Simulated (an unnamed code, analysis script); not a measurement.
# SrFeO₃: which way do the moments want to turn?

SrFeO₃ in the cubic space group Pm3̄m, a = 3.829 Å. In a spin spiral the moment turns by a fixed angle from cell to cell, set by the wavevector q: Γ is the ferromagnet. The energies were computed in the unnamed code with PBE+U (U = 4.5 eV on Fe d), for flat spirals of the Fe moments (3.43 μB at Γ), without spin–orbit coupling.

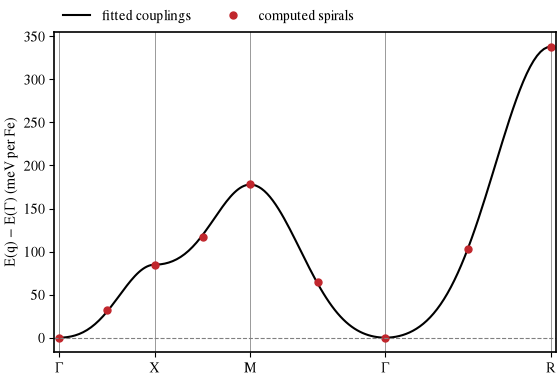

No spiral on this path lies below the ferromagnet at Γ, so parallel moments are stable against slow turns of this kind. The line is a Heisenberg model with four shells of couplings, fitted to all spirals that were run; it misses the points shown by 2.54 meV at most. Its strongest coupling is 26.9 meV, between Fe atoms 3.83 Å apart (each pair counted twice in the energy, positive for parallel). The real crystal takes a spiral order below about 130 K (arXiv:2409.10214); the lowest point here is collinear. The cell is a computed one from the Materials Project, not a measured one.

Measured cost of this study's runs, whether or not they are used above (unnamed code, SCF, from a saved state, PBE+U, spin spiral, SrFeO3, 5 atoms, k-mesh 8×8×8, cutoff 420 eV): 8 runs, 2.7 to 5.6 min each, on 2 threads of Arm Neoverse V2, shared host.

Each time is that of one step. Some steps read the files of earlier runs, which need not all be listed here.
